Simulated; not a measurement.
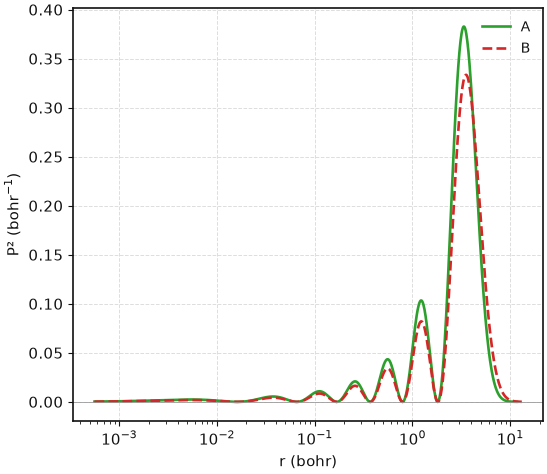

Two charge states of thorium were computed: Th in [Rn] 6d2 7s2 (open shells shared over both j by 2j + 1); Th⁺ in [Rn] 6d1 7s2 (open shells shared over both j by 2j + 1). Level of theory: Dirac Kohn-Sham, PBE, spin-unpolarised, spherical densities, finite nucleus. Computed with the in-house radial solver.

The plot shows P² of the 7s orbital in both runs (large components where relativistic).

Assign A and B.

Answer. A is Th⁺ in [Rn] 6d1 7s2 (open shells shared over both j by 2j + 1) (⟨r⟩ = 3.72 bohr, eigenvalue −10.1 eV); B is Th in [Rn] 6d2 7s2 (open shells shared over both j by 2j + 1) (⟨r⟩ = 4.07 bohr, eigenvalue −4.41 eV). Fewer electrons screen less, so the orbital shrinks.

Two timed runs behind this took 0.26 s of wall time each, on one thread (processor not recorded).
